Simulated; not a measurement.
**C$_{3}$H$_{5}$S (charge +1): single-point calculation**

The run: single-point calculation of C$_{3}$H$_{5}$S, charge +1. Method and program: RKS PBE0-D4/def2-TZVPP.

The geometry comes from this level: PBE0-D4/def2-TZVP.

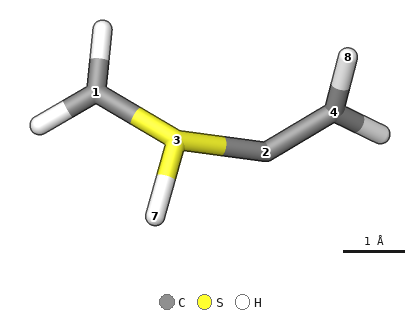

**Figure 1.** The structure as given in the input (stick view, seen at a tilt; atoms are numbered from 1 in the order of the input). Bond lengths as drawn: C–C 1.30 Å, C–H 1.08 to 1.09 Å, C–S 1.61 to 1.70 Å and H–S 1.35 Å.

### The input
```yaml
crystal:
  periodic: [false, false, false]
  atoms:
    - {symbol: C, position_ang: [0.589517, 1.736516, -0.614630]}
    - {symbol: C, position_ang: [-0.384081, -1.043966, -0.065668]}
    - {symbol: S, position_ang: [-0.540353, 0.624448, -0.339560]}
    - {symbol: C, position_ang: [-0.208585, -1.801901, 0.980656]}
    - {symbol: H, position_ang: [1.399930, 1.814429, 0.098834]}
    - {symbol: H, position_ang: [0.580106, 2.292249, -1.544492]}
    - {symbol: H, position_ang: [-1.438854, 0.696075, -1.338748]}
    - {symbol: H, position_ang: [-0.182601, -1.452689, 2.011003]}
    - {symbol: H, position_ang: [-0.090639, -2.873234, 0.815904]}
basis:
  gaussian: {orbitals: def2-TZVPP}
total_charge: 1
hamiltonian: {xc: pbe0, dispersion: d4}
output: {orbitals: {seedname: orbitals}}
```

Hardware: 2 threads of Intel Xeon @ 2.90GHz, 15 GiB of memory available, shared host.

Command:
```bash
dft run in.yaml --threads 2 --pin off --events-out ev --progress --plain --max-ram 4352MiB
```

### What the program printed
```
Functional definition: PBE0
  name "PBE0"
  cite "Adamo & Barone, J. Chem. Phys. 110, 6158 (1999) doi:10.1063/1.478522"
  cite "Perdew, Burke & Ernzerhof, Phys. Rev. Lett. 77, 3865 (1996) doi:10.1103/PhysRevLett.77.3865"
  parent pbe
  parameter a = 0.25
  parameter kappa = 0.804
  parameter beta = 0.06672455060314922
  exchange = (1 - a)*pbe_x(kappa = kappa, mu = beta*pi^2/3) + a*exact_x
  correlation = pbe_c(beta = beta)
1150 factors; their error is unknown
mean field evaluation 1: about -13997.6600 eV, gradient 7.0e1 eV
mean field evaluation 2: about -13988.7380 eV, gradient 8.8e1 eV
mean field evaluation 4: about -14007.9124 eV, gradient 2.0e1 eV
mean field evaluation 8: about -14009.0564 eV, gradient 1.3e-1 eV
mean field evaluation 16: about -14009.0652 eV, gradient 4.3e-4 eV
mean field -14009.06515270 eV, -514.8236486762 hartree, gradient 3.2e-5 eV, S^2 0.000000; 0 other end points of the search recorded, 0 dependent functions left out
reference -14009.06518229 eV, -514.8236497639 hartree; 19, 19 occupied and 186, 186 virtual orbitals, 1150 factors
Total energy: -14009.18670740 eV, -514.8281157293 hartree
```

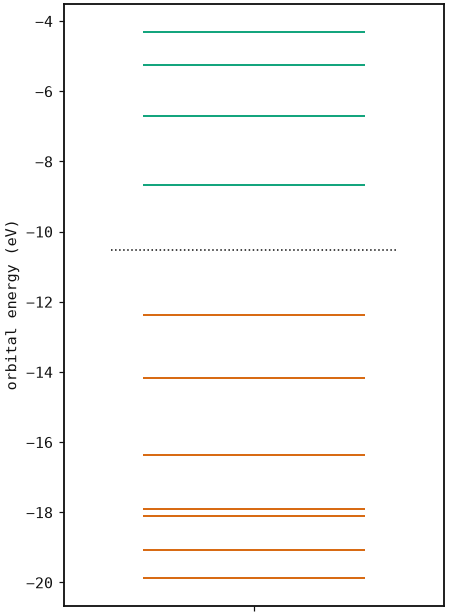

**Figure 2.** Orbital energies near the frontier; the dotted line parts filled from empty levels, and levels within 0.02 eV of each other stand side by side. Highest filled −12.39 eV, lowest empty −8.66 eV, 3.73 eV apart.

### Results in brief

- outcome: converged
- total energy: −14009.1867 eV
- mean-field energy: −14009.0652 eV
- dispersion energy: −0.1215 eV
- SCF solution under orbital rotations: stable
- HOMO: −12.39 eV
- LUMO: −8.66 eV
- wall time: 2.8 s (CPU time 5.3 s)
- peak memory: 0.4 GiB
